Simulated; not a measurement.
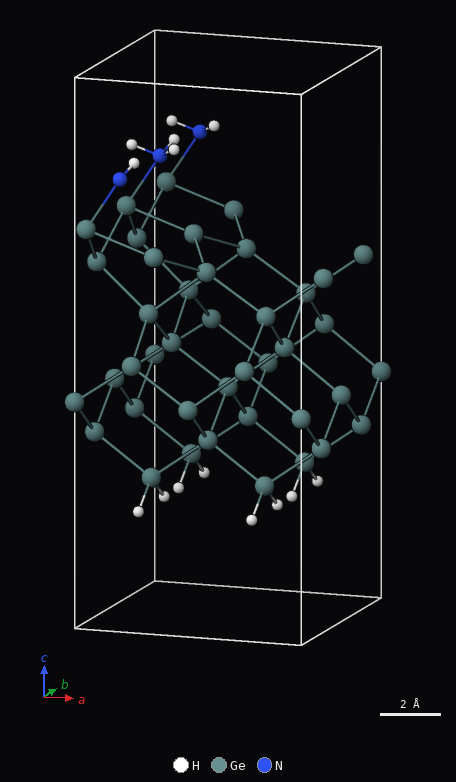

*The starting structure (ball-and-stick view of the 1 × 2 repeat of the cell, with the vacuum cut short, seen slightly off an axis). An atom can appear more than once, as a periodic image.*

## Geometry relaxation of Ge$_{14}$H$_{7}$N (part 1 of 3)

System: Ge$_{14}$H$_{7}$N (slab, 22 atoms in the cell).
Method: DFT PBE+D3(BJ), scalar-relativistic, plane waves, PAW, no spin polarisation.

The structure derives from an entry of the Crystallography Open Database. The input holds or restrains some coordinates. Forces given for the steps count only the free coordinates.

## Input
```yaml
crystal:
  lattice:
    - [8.060156546, 0.0, 0.0]
    - [0.0, 4.030078273, 0.0]
    - [0.0, 0.0, 28.9434777519]
  atoms:
    - { symbol: H, position: [0.25, 0.1798895921, 0.2936758351] }
    - { symbol: H, position: [0.25, 0.8201104079, 0.2936758351] }
    - { symbol: H, position: [0.75, 0.8201104079, 0.2936758351] }
    - { symbol: H, position: [0.75, 0.1798895921, 0.2936758351] }
    - { symbol: Ge, position: [0.25, 0.5, 0.3251956134] }
    - { symbol: Ge, position: [0.75, 0.5, 0.3251956134] }
    - { symbol: Ge, position: [0.5, 0.5, 0.3744242462] }
    - { symbol: Ge, position: [0.0, 0.5, 0.3744242462] }
    - { symbol: Ge, position: [0.5, 0.0, 0.423652879] }
    - { symbol: Ge, position: [0.0, 0.0, 0.423652879] }
    - { symbol: Ge, position: [0.7488905948, 0.0, 0.4749980285] }
    - { symbol: Ge, position: [0.250628964, 0.0, 0.4710110055] }
    - { symbol: Ge, position: [0.7557632939, 0.5, 0.5259554808] }
    - { symbol: Ge, position: [0.2380042648, 0.5, 0.5188973347] }
    - { symbol: Ge, position: [0.0094627873, 0.5, 0.5761921735] }
    - { symbol: Ge, position: [0.4925412281, 0.5, 0.5730888536] }
    - { symbol: Ge, position: [0.0511475195, 0.0, 0.6292731094] }
    - { symbol: Ge, position: [0.3486854792, 0.0, 0.6018024165] }
    - { symbol: "N", position: [0.1999164994, 1.0, 0.6914632862] }
    - { symbol: H, position: [0.2215310541, 1.2306512071, 0.7046648347] }
    - { symbol: H, position: [0.0892343196, 0.9221119034, 0.7046648347] }
    - { symbol: H, position: [0.2889841244, 0.8472368895, 0.7046648347] }
basis:
  ecutwfc: 420
kpoints:
  mp_grid: { grid: [4, 7, 1] }
hamiltonian:
  xc: pbe
  dispersion: d3bj
scf:
  occupations: { method: gaussian, width: 0.1 }
output:
  forces: true
  eigenvalues: true
  write_density: true
  write_potential: true
  elf: true
  volumetric_format: npy
relax:
  adjacent_minimum: "off"
  f_tol: 0.03
  max_steps: 70
  constraints: [{ sites: [0, 1, 2, 3, 4, 5, 6, 7, 8, 9] }]
efield:
  axis: 3
  dipole_correction: true
```

Run on 8 threads of Arm Neoverse V1, 24 GiB of memory available, shared host.

Run as:
```bash
dft run input.yaml --threads 8 --pin off --max-ram 22528MiB --backend cpu --events-out ev --progress --plain --runs-dir out
```

## Log
```
Engine: dft, aarch64-unknown-linux-gnu
Pseudopotentials: kind: paw
Pseudopotential: H, paw, valence charge 1, recommended cutoff 420 eV (normal), H.paw
Pseudopotential: Ge, paw, valence charge 14, recommended cutoff 420 eV (normal), Ge.paw
Pseudopotential: N, paw, valence charge 5, recommended cutoff 420 eV (normal), N.paw
Functional definition: PBE
  parameter kappa = 0.804
  parameter beta = 0.06672455060314922
  exchange = pbe_x(kappa = kappa, mu = beta*pi^2/3)
  correlation = pbe_c(beta = beta)
Crystal: 22 atoms, lattice volume = 940.173 Å³
Basis set: ecut = 420 eV, 18351 PW (Γ), exchange–correlation on 108×54×400 points (8 copies of the dense FFT grid, shifted against one another)
Bands: 126, of which v1, the nominal top of the filled ones, is band 104 counted from 1 (103 counted from 0)
Symmetry: 1 space group operations
Space group: P1 (ITA 1), of the structure as read, at distance tolerance 9.8e-5 Å
k-points: 15 of 28 (time reversal used)
Non-local potential: H, projectors of the file, l = 0: 2, l = 1: 1
Non-local potential: Ge, projectors of the file, l = 0: 2, l = 1: 2, l = 2: 3, l = 3: 1
Non-local potential: N, projectors of the file, l = 0: 2, l = 1: 2, l = 2: 1
PAW form: soft (Blöchl's): semilocal exchange-correlation on the pseudo side does not see the compensation charge
PAW one-centre angular grid: H, 110 points (default); XC on 64 Gauss nodes
PAW one-centre angular grid: Ge, 590 points (default); XC on 64 Gauss nodes
PAW one-centre angular grid: N, 110 points (default); XC on 64 Gauss nodes
Initial density: superposition of atomic densities (neutral atoms: chi_scale 0, normalization atom), corrected by the library's trained network
Initial wavefunctions: pseudopotential atomic-orbital guess
Functional: x = pbe(κ = 0.804, μ = 0.2195149727645171), c = pbe(β = 0.06672455060314922)
SCF iter   1: F=—  HF=-60624.926944 eV  |F-HF|=—  |Δ(HF+E_count)|=         —  Δρ=2.69e-3  dr2=2.56e-1  ethr=1.77e-3  p=0.234 e·Å  D=4.51e-2 V/Å  ΔV_dip=-1.31 eV  dr2_dipole=2.86e-2  V_vac-E_F(+/−)=2.90/4.20 eV  ⟨swp⟩=6.4  Hψ=7199  notcnv=0  defer=20
efield: sawtooth ramp at fractional position 0.9492 (placed from the atoms, in the widest stretch of the axis that holds none; the zero of the levels goes with the place), width 0.1000; the density the first Hamiltonian is built on has a dipole p = 0.234 e·Å; the dipole correction subtracts the counter field D = 4.51e-2 V/Å, which shifts the + side's vacuum level by -1.31 eV against the − side's; the planar-averaged density in the ramp window peaks in size at 1.6e-5 e/Å³
preconditioner: auto → LDOS  [insulator: Δε(μ)=0.173 eV  Ē_g=21.410 eV  σ=0.100 eV  W_gap=0.78  n_scr=152 (ndim 8)  ℏωp=17.5 eV  f_vac=0.581  D(μ)=1.72/eV (n_scr^D=4)  ε∞_Penn≈1.7  β→1.0]
SCF iter   2: F=—  HF=-60624.965445 eV  |F-HF|=—  |Δ(HF+E_count)|=   3.85e-2  Δρ=2.21e-3  dr2=5.75e-1  ethr=1.23e-4  p=0.397 e·Å  D=7.64e-2 V/Å  ΔV_dip=-2.21 eV  dr2_dipole=1.36e-1  V_vac-E_F(+/−)=2.50/4.71 eV  ⟨swp⟩=2.7  Hψ=2810  notcnv=0  defer=227
SCF iter   3: F=—  HF=-60624.898380 eV  |F-HF|=—  |Δ(HF+E_count)|=   6.71e-2  Δρ=7.44e-4  dr2=4.33e-2  ethr=1.23e-4  p=0.272 e·Å  D=5.23e-2 V/Å  ΔV_dip=-1.51 eV  dr2_dipole=5.84e-3  V_vac-E_F(+/−)=2.59/4.10 eV  ⟨swp⟩=2.7  Hψ=2213  notcnv=0  defer=227
SCF iter   4: F=—  HF=-60624.893343 eV  |F-HF|=—  |Δ(HF+E_count)|=   5.04e-3  Δρ=3.39e-4  dr2=6.78e-3  ethr=2.08e-5  p=0.316 e·Å  D=6.08e-2 V/Å  ΔV_dip=-1.76 eV  dr2_dipole=1.06e-5  V_vac-E_F(+/−)=2.53/4.29 eV  ⟨swp⟩=2.0  Hψ=2369  notcnv=0  defer=197
SCF iter   5: F=—  HF=-60624.892131 eV  |F-HF|=—  |Δ(HF+E_count)|=   1.21e-3  Δρ=9.01e-5  dr2=2.32e-4  ethr=3.26e-6  p=0.311 e·Å  D=5.98e-2 V/Å  ΔV_dip=-1.73 eV  dr2_dipole=4.26e-5  V_vac-E_F(+/−)=2.51/4.24 eV  ⟨swp⟩=2.0  Hψ=2072  notcnv=0  defer=197
SCF iter   6: F=—  HF=-60624.892128 eV  |F-HF|=—  |Δ(HF+E_count)|=   2.80e-6  Δρ=3.88e-5  dr2=3.78e-5  ethr=1.11e-7  p=0.314 e·Å  D=6.05e-2 V/Å  ΔV_dip=-1.75 eV  dr2_dipole=1.75e-6  V_vac-E_F(+/−)=2.49/4.25 eV  ⟨swp⟩=3.0  Hψ=3505  notcnv=0  defer=197
SCF iter   7: F=-60624.892129 eV  HF=-60624.892132 eV  |F-HF|=3.13e-6  |Δ(HF+E_count)|=   4.09e-6  Δρ=1.67e-5  dr2=7.92e-6  ethr=1.08e-8  p=0.315 e·Å  D=6.07e-2 V/Å  ΔV_dip=-1.76 eV  dr2_dipole=1.40e-7  V_vac-E_F(+/−)=2.49/4.25 eV  ⟨swp⟩=20.7  Hψ=18797  notcnv=0
SCF 1 converged in 7 iterations: F = -60624.892129 eV  dr2 = 7.92e-6
  greatest PAW one-centre occupation: 0.999 electrons in one spin orbital (limit 2), on the Ge atom at site 16 (counted from 0), in its partial waves of l = 2
relax step   1: F+E_penalty+E_count = -60624.89212872 eV  Δ(F+E_penalty+E_count) = +0.000e0 eV  max|allowed force component| = 1.975e0 eV/Å  Δτ_max = 0.0000 Å  (7 SCF iters, dr2 threshold 2.25e-5 eV, accepted)
Initial density: handed on by an earlier stage of this run
Initial wavefunctions: those handed on with the density
iter 1 solved again at ethr=8.51e-5 eV; its pass at ethr=3.10e-3 eV (dr2=1.77e-1 eV) is discarded
SCF iter   1: F=—  HF=-60625.423604 eV  |F-HF|=—  |Δ(HF+E_count)|=         —  Δρ=6.20e-3  dr2=1.83e-1  ethr=8.51e-5  p=0.315 e·Å  D=6.07e-2 V/Å  ΔV_dip=-1.76 eV  dr2_dipole=3.22e-3  V_vac-E_F(+/−)=2.53/4.29 eV  ⟨swp⟩=1.7  Hψ=6078  notcnv=0  defer=206
efield: sawtooth ramp at fractional position 0.9492 (handed on by an earlier solve), width 0.1000; the density the first Hamiltonian is built on has a dipole p = 0.315 e·Å; the dipole correction subtracts the counter field D = 6.07e-2 V/Å, which shifts the + side's vacuum level by -1.76 eV against the − side's; the planar-averaged density in the ramp window peaks in size at 4.2e-6 e/Å³
preconditioner: auto → LDOS  [metal: Δε(μ)=0.061 eV  Ē_g=21.376 eV  σ=0.100 eV  W_gap=0.31  n_scr=152 (ndim 8)  ℏωp=17.5 eV  f_vac=0.580  D(μ)=3.26/eV (n_scr^D=8)  β→1.0]
SCF iter   2: F=—  HF=-60625.406320 eV  |F-HF|=—  |Δ(HF+E_count)|=   1.73e-2  Δρ=1.29e-3  dr2=3.14e-2  ethr=8.51e-5  p=0.301 e·Å  D=5.80e-2 V/Å  ΔV_dip=-1.68 eV  dr2_dipole=3.13e-4  V_vac-E_F(+/−)=2.60/4.27 eV  ⟨swp⟩=3.0  Hψ=3395  notcnv=0  defer=206
SCF iter   3: F=—  HF=-60625.400098 eV  |F-HF|=—  |Δ(HF+E_count)|=   6.22e-3  Δρ=4.40e-4  dr2=3.50e-3  ethr=1.51e-5  p=0.309 e·Å  D=5.95e-2 V/Å  ΔV_dip=-1.72 eV  dr2_dipole=5.92e-6  V_vac-E_F(+/−)=2.55/4.27 eV  ⟨swp⟩=2.8  Hψ=3535  notcnv=0  defer=227
SCF iter   4: F=—  HF=-60625.399483 eV  |F-HF|=—  |Δ(HF+E_count)|=   6.15e-4  Δρ=1.14e-4  dr2=2.75e-4  ethr=1.68e-6  p=0.310 e·Å  D=5.97e-2 V/Å  ΔV_dip=-1.73 eV  dr2_dipole=6.87e-7  V_vac-E_F(+/−)=2.53/4.26 eV  ⟨swp⟩=2.0  Hψ=3222  notcnv=0  defer=227
SCF iter   5: F=—  HF=-60625.399531 eV  |F-HF|=—  |Δ(HF+E_count)|=   4.83e-5  Δρ=6.76e-5  dr2=1.92e-4  ethr=1.32e-7  p=0.313 e·Å  D=6.02e-2 V/Å  ΔV_dip=-1.74 eV  dr2_dipole=7.10e-6  V_vac-E_F(+/−)=2.52/4.27 eV  ⟨swp⟩=2.0  Hψ=3211  notcnv=0  defer=227
SCF iter   6: F=-60625.399497 eV  HF=-60625.399503 eV  |F-HF|=5.86e-6  |Δ(HF+E_count)|=   2.80e-5  Δρ=2.62e-5  dr2=1.66e-5  ethr=4.81e-8  p=0.312 e·Å  D=6.01e-2 V/Å  ΔV_dip=-1.74 eV  dr2_dipole=5.96e-7  V_vac-E_F(+/−)=2.52/4.26 eV  ⟨swp⟩=17.5  Hψ=16904  notcnv=0
SCF 2 converged in 6 iterations: F = -60625.399497 eV  dr2 = 1.66e-5
  greatest PAW one-centre occupation: 0.998 electrons in one spin orbital (limit 2), on the Ge atom at site 16 (counted from 0), in its partial waves of l = 2
relax step   2: F+E_penalty+E_count = -60625.39949706 eV  Δ(F+E_penalty+E_count) = -5.074e-1 eV  max|allowed force component| = 1.505e0 eV/Å  Δτ_max = 0.1949 Å  (6 SCF iters, dr2 threshold 1.00e-4 eV, accepted)
[... from here on the SCF iterations and repeated set-up lines of each step are left out, up to the last step ...]
SCF 3 converged in 6 iterations: F = -60625.713309 eV  dr2 = 2.23e-5
relax step   3: F+E_penalty+E_count = -60625.71330918 eV  Δ(F+E_penalty+E_count) = -3.138e-1 eV  max|allowed force component| = 8.500e-1 eV/Å  Δτ_max = 0.1949 Å  (6 SCF iters, dr2 threshold 1.00e-4 eV, accepted)
SCF 4 converged in 6 iterations: F = -60625.886466 eV  dr2 = 1.63e-5
relax step   4: F+E_penalty+E_count = -60625.88646601 eV  Δ(F+E_penalty+E_count) = -1.732e-1 eV  max|allowed force component| = 5.850e-1 eV/Å  Δτ_max = 0.1938 Å  (6 SCF iters, dr2 threshold 1.00e-4 eV, accepted)
SCF 5 converged in 6 iterations: F = -60626.005409 eV  dr2 = 4.66e-6
relax step   5: F+E_penalty+E_count = -60626.00540917 eV  Δ(F+E_penalty+E_count) = -1.189e-1 eV  max|allowed force component| = 3.752e-1 eV/Å  Δτ_max = 0.1951 Å  (6 SCF iters, dr2 threshold 1.00e-4 eV, accepted)
SCF 6 converged in 7 iterations: F = -60626.094844 eV  dr2 = 8.80e-6
relax step   6: F+E_penalty+E_count = -60626.09484395 eV  Δ(F+E_penalty+E_count) = -8.943e-2 eV  max|allowed force component| = 2.899e-1 eV/Å  Δτ_max = 0.1903 Å  (7 SCF iters, dr2 threshold 5.79e-5 eV, accepted)
SCF 7 converged in 7 iterations: F = -60626.167571 eV  dr2 = 9.99e-6
relax step   7: F+E_penalty+E_count = -60626.16757110 eV  Δ(F+E_penalty+E_count) = -7.273e-2 eV  max|allowed force component| = 5.768e-1 eV/Å  Δτ_max = 0.1936 Å  (7 SCF iters, dr2 threshold 3.46e-5 eV, accepted)
SCF 8 converged in 7 iterations: F = -60626.259965 eV  dr2 = 2.98e-5
relax step   8: F+E_penalty+E_count = -60626.25996476 eV  Δ(F+E_penalty+E_count) = -9.239e-2 eV  max|allowed force component| = 5.186e-1 eV/Å  Δτ_max = 0.2000 Å  (7 SCF iters, dr2 threshold 1.00e-4 eV, accepted)
SCF 9 converged in 7 iterations: F = -60626.335777 eV  dr2 = 2.01e-5
relax step   9: F+E_penalty+E_count = -60626.33577660 eV  Δ(F+E_penalty+E_count) = -7.581e-2 eV  max|allowed force component| = 4.629e-1 eV/Å  Δτ_max = 0.1936 Å  (7 SCF iters, dr2 threshold 1.00e-4 eV, accepted)
SCF 10 converged in 7 iterations: F = -60626.388821 eV  dr2 = 2.27e-5
relax step  10: F+E_penalty+E_count = -60626.38882064 eV  Δ(F+E_penalty+E_count) = -5.304e-2 eV  max|allowed force component| = 5.459e-1 eV/Å  Δτ_max = 0.1915 Å  (7 SCF iters, dr2 threshold 1.00e-4 eV, accepted)
SCF 11 converged in 7 iterations: F = -60626.426934 eV  dr2 = 4.19e-5
relax step  11: F+E_penalty+E_count = -60626.42693430 eV  Δ(F+E_penalty+E_count) = -3.811e-2 eV  max|allowed force component| = 3.006e-1 eV/Å  Δτ_max = 0.2000 Å  (7 SCF iters, dr2 threshold 1.00e-4 eV, accepted)
SCF 12 converged in 7 iterations: F = -60626.461838 eV  dr2 = 2.27e-5
relax step  12: F+E_penalty+E_count = -60626.46183808 eV  Δ(F+E_penalty+E_count) = -3.490e-2 eV  max|allowed force component| = 1.333e-1 eV/Å  Δτ_max = 0.1916 Å  (7 SCF iters, dr2 threshold 2.74e-5 eV, accepted)
SCF 13 converged in 10 iterations: F = -60626.492098 eV  dr2 = 3.73e-8
relax step  13: F+E_penalty+E_count = -60626.49209802 eV  Δ(F+E_penalty+E_count) = -3.026e-2 eV  max|allowed force component| = 2.573e-1 eV/Å  Δτ_max = 0.1953 Å  (10 SCF iters, dr2 threshold 3.49e-6 eV, accepted)
SCF 14 converged in 8 iterations: F = -60626.530364 eV  dr2 = 1.96e-6
relax step  14: F+E_penalty+E_count = -60626.53036367 eV  Δ(F+E_penalty+E_count) = -3.827e-2 eV  max|allowed force component| = 3.606e-1 eV/Å  Δτ_max = 0.1950 Å  (8 SCF iters, dr2 threshold 1.30e-5 eV, accepted)
SCF 15 converged in 7 iterations: F = -60626.569233 eV  dr2 = 1.39e-5
relax step  15: F+E_penalty+E_count = -60626.56923330 eV  Δ(F+E_penalty+E_count) = -3.887e-2 eV  max|allowed force component| = 3.778e-1 eV/Å  Δτ_max = 0.1951 Å  (7 SCF iters, dr2 threshold 1.00e-4 eV, accepted)
SCF 16 converged in 7 iterations: F = -60626.608966 eV  dr2 = 1.33e-5
relax step  16: F+E_penalty+E_count = -60626.60896633 eV  Δ(F+E_penalty+E_count) = -3.973e-2 eV  max|allowed force component| = 4.101e-1 eV/Å  Δτ_max = 0.1937 Å  (7 SCF iters, dr2 threshold 1.00e-4 eV, accepted)
SCF 17 converged in 7 iterations: F = -60626.647917 eV  dr2 = 1.10e-5
relax step  17: F+E_penalty+E_count = -60626.64791702 eV  Δ(F+E_penalty+E_count) = -3.895e-2 eV  max|allowed force component| = 3.770e-1 eV/Å  Δτ_max = 0.1948 Å  (7 SCF iters, dr2 threshold 1.00e-4 eV, accepted)
SCF 18 converged in 7 iterations: F = -60626.685023 eV  dr2 = 1.41e-5
relax step  18: F+E_penalty+E_count = -60626.68502342 eV  Δ(F+E_penalty+E_count) = -3.711e-2 eV  max|allowed force component| = 1.885e-1 eV/Å  Δτ_max = 0.1932 Å  (7 SCF iters, dr2 threshold 1.00e-4 eV, accepted)
SCF 19 converged in 8 iterations: F = -60626.713782 eV  dr2 = 9.90e-7
relax step  19: F+E_penalty+E_count = -60626.71378203 eV  Δ(F+E_penalty+E_count) = -2.876e-2 eV  max|allowed force component| = 2.125e-1 eV/Å  Δτ_max = 0.1961 Å  (8 SCF iters, dr2 threshold 8.88e-6 eV, accepted)
SCF 20 converged in 8 iterations: F = -60626.750093 eV  dr2 = 1.76e-6
relax step  20: F+E_penalty+E_count = -60626.75009264 eV  Δ(F+E_penalty+E_count) = -3.631e-2 eV  max|allowed force component| = 1.441e-1 eV/Å  Δτ_max = 0.1977 Å  (8 SCF iters, dr2 threshold 1.13e-5 eV, accepted)
SCF 21 converged in 8 iterations: F = -60626.777809 eV  dr2 = 1.49e-6
relax step  21: F+E_penalty+E_count = -60626.77780873 eV  Δ(F+E_penalty+E_count) = -2.772e-2 eV  max|allowed force component| = 1.052e-1 eV/Å  Δτ_max = 0.1948 Å  (8 SCF iters, dr2 threshold 9.56e-6 eV, accepted)
SCF 22 converged in 10 iterations: F = -60626.800301 eV  dr2 = 1.78e-8
relax step  22: F+E_penalty+E_count = -60626.80030097 eV  Δ(F+E_penalty+E_count) = -2.249e-2 eV  max|allowed force component| = 2.189e-1 eV/Å  Δτ_max = 0.1914 Å  (10 SCF iters, dr2 threshold 5.09e-6 eV, accepted)
SCF 23 converged in 7 iterations: F = -60626.819365 eV  dr2 = 1.09e-5
relax step  23: F+E_penalty+E_count = -60626.81936519 eV  Δ(F+E_penalty+E_count) = -1.906e-2 eV  max|allowed force component| = 1.703e-1 eV/Å  Δτ_max = 0.1950 Å  (7 SCF iters, dr2 threshold 2.55e-5 eV, accepted)
SCF 24 converged in 8 iterations: F = -60626.835099 eV  dr2 = 1.87e-6
relax step  24: F+E_penalty+E_count = -60626.83509873 eV  Δ(F+E_penalty+E_count) = -1.573e-2 eV  max|allowed force component| = 2.418e-1 eV/Å  Δτ_max = 0.1971 Å  (8 SCF iters, dr2 threshold 1.75e-5 eV, accepted)
SCF 25 converged in 7 iterations: F = -60626.847762 eV  dr2 = 9.88e-6
relax step  25: F+E_penalty+E_count = -60626.84776203 eV  Δ(F+E_penalty+E_count) = -1.266e-2 eV  max|allowed force component| = 2.107e-1 eV/Å  Δτ_max = 0.1949 Å  (7 SCF iters, dr2 threshold 3.54e-5 eV, accepted)
SCF 26 converged in 7 iterations: F = -60626.859290 eV  dr2 = 9.22e-6
relax step  26: F+E_penalty+E_count = -60626.85928958 eV  Δ(F+E_penalty+E_count) = -1.153e-2 eV  max|allowed force component| = 2.382e-1 eV/Å  Δτ_max = 0.1936 Å  (7 SCF iters, dr2 threshold 3.37e-5 eV, accepted)
SCF 27 converged in 7 iterations: F = -60626.864621 eV  dr2 = 1.08e-5
relax step  27: F+E_penalty+E_count = -60626.86462109 eV  Δ(F+E_penalty+E_count) = -5.332e-3 eV  max|allowed force component| = 3.806e-1 eV/Å  Δτ_max = 0.1950 Å  (7 SCF iters, dr2 threshold 4.31e-5 eV, accepted)
SCF 28 converged in 6 iterations: F = -60626.871090 eV  dr2 = 1.89e-5
relax step  28: F+E_penalty+E_count = -60626.87109013 eV  Δ(F+E_penalty+E_count) = -6.469e-3 eV  max|allowed force component| = 1.798e-1 eV/Å  Δτ_max = 0.0876 Å  (6 SCF iters, dr2 threshold 1.00e-4 eV, accepted)
SCF 29 converged in 8 iterations: F = -60626.875099 eV  dr2 = 8.41e-7
relax step  29: F+E_penalty+E_count = -60626.87509926 eV  Δ(F+E_penalty+E_count) = -4.009e-3 eV  max|allowed force component| = 8.729e-2 eV/Å  Δτ_max = 0.1459 Å  (8 SCF iters, dr2 threshold 7.21e-6 eV, accepted)
SCF 30 converged in 9 iterations: F = -60626.878984 eV  dr2 = 2.12e-7
relax step  30: F+E_penalty+E_count = -60626.87898434 eV  Δ(F+E_penalty+E_count) = -3.885e-3 eV  max|allowed force component| = 6.661e-2 eV/Å  Δτ_max = 0.1977 Å  (9 SCF iters, dr2 threshold 1.70e-6 eV, accepted)
SCF 31 converged in 8 iterations: F = -60626.879655 eV  dr2 = 6.30e-8
relax step  31: F+E_penalty+E_count = -60626.87965505 eV  Δ(F+E_penalty+E_count) = -6.707e-4 eV  max|allowed force component| = 3.315e-2 eV/Å  Δτ_max = 0.0427 Å  (8 SCF iters, dr2 threshold 1.05e-6 eV, accepted)
SCF iter   1: F=—  HF=-60626.879757 eV  |F-HF|=—  |Δ(HF+E_count)|=         —  Δρ=6.96e-4  dr2=1.64e-3  ethr=8.75e-6  p=0.336 e·Å  D=6.47e-2 V/Å  ΔV_dip=-1.87 eV  dr2_dipole=1.40e-6  V_vac-E_F(+/−)=2.46/4.33 eV  ⟨swp⟩=3.0  Hψ=3033  notcnv=0  defer=211
efield: sawtooth ramp at fractional position 0.9492 (handed on by an earlier solve), width 0.1000; the density the first Hamiltonian is built on has a dipole p = 0.336 e·Å; the dipole correction subtracts the counter field D = 6.47e-2 V/Å, which shifts the + side's vacuum level by -1.87 eV against the − side's; the planar-averaged density in the ramp window peaks in size at 5.1e-6 e/Å³
preconditioner: auto → Resta (q_TF=auto, 2.122 Å⁻¹)  ε∞=1.7  [insulator: Δε(μ)=0.314 eV  Ē_g=21.411 eV  σ=0.100 eV  W_gap=0.97  n_scr=152 (ndim 8)  ℏωp=17.5 eV  f_vac=0.577  D(μ)=0.08/eV (n_scr^D=0)  ε∞_Penn≈1.7  vacuum switching on, ρ_ref=3.3e-2 e/Å³]
SCF iter   2: F=—  HF=-60626.879682 eV  |F-HF|=—  |Δ(HF+E_count)|=   7.48e-5  Δρ=3.34e-4  dr2=3.55e-4  ethr=7.88e-7  p=0.337 e·Å  D=6.49e-2 V/Å  ΔV_dip=-1.88 eV  dr2_dipole=1.51e-5  V_vac-E_F(+/−)=2.45/4.33 eV  ⟨swp⟩=2.0  Hψ=2444  notcnv=0  defer=210
SCF iter   3: F=—  HF=-60626.880015 eV  |F-HF|=—  |Δ(HF+E_count)|=   3.33e-4  Δρ=1.09e-4  dr2=2.74e-3  ethr=1.71e-7  p=0.328 e·Å  D=6.31e-2 V/Å  ΔV_dip=-1.83 eV  dr2_dipole=1.22e-3  V_vac-E_F(+/−)=2.47/4.30 eV  ⟨swp⟩=2.1  Hψ=2183  notcnv=0  defer=210  recentre
SCF iter   4: F=—  HF=-60626.879740 eV  |F-HF|=—  |Δ(HF+E_count)|=   2.75e-4  Δρ=4.95e-5  dr2=6.46e-5  ethr=1.71e-7  p=0.337 e·Å  D=6.49e-2 V/Å  ΔV_dip=-1.88 eV  dr2_dipole=2.71e-5  V_vac-E_F(+/−)=2.46/4.33 eV  ⟨swp⟩=2.0  Hψ=2118  notcnv=0  defer=210
SCF iter   5: F=—  HF=-60626.879810 eV  |F-HF|=—  |Δ(HF+E_count)|=   6.98e-5  Δρ=2.04e-5  dr2=1.85e-5  ethr=3.10e-8  p=0.336 e·Å  D=6.46e-2 V/Å  ΔV_dip=-1.87 eV  dr2_dipole=7.65e-7  V_vac-E_F(+/−)=2.46/4.33 eV  ⟨swp⟩=2.0  Hψ=2246  notcnv=0  defer=210
SCF iter   6: F=—  HF=-60626.879808 eV  |F-HF|=—  |Δ(HF+E_count)|=   1.63e-6  Δρ=6.32e-6  dr2=5.89e-7  ethr=8.90e-9  p=0.336 e·Å  D=6.46e-2 V/Å  ΔV_dip=-1.87 eV  dr2_dipole=5.17e-9  V_vac-E_F(+/−)=2.46/4.33 eV  ⟨swp⟩=2.0  Hψ=2141  notcnv=0  defer=210
SCF iter   7: F=-60626.879808 eV  HF=-60626.879808 eV  |F-HF|=4.70e-8  |Δ(HF+E_count)|=   6.24e-8  Δρ=3.12e-6  dr2=6.92e-8  ethr=4.81e-11  p=0.336 e·Å  D=6.46e-2 V/Å  ΔV_dip=-1.87 eV  dr2_dipole=2.67e-10  V_vac-E_F(+/−)=2.46/4.33 eV  ⟨swp⟩=13.8  Hψ=13245  notcnv=0
SCF 32 converged in 7 iterations: F = -60626.879808 eV  dr2 = 6.92e-8
relax step  32: F+E_penalty+E_count = -60626.87980833 eV  Δ(F+E_penalty+E_count) = -1.533e-4 eV  max|allowed force component| = 1.339e-2 eV/Å  Δτ_max = 0.0227 Å  (7 SCF iters, accepted)
```
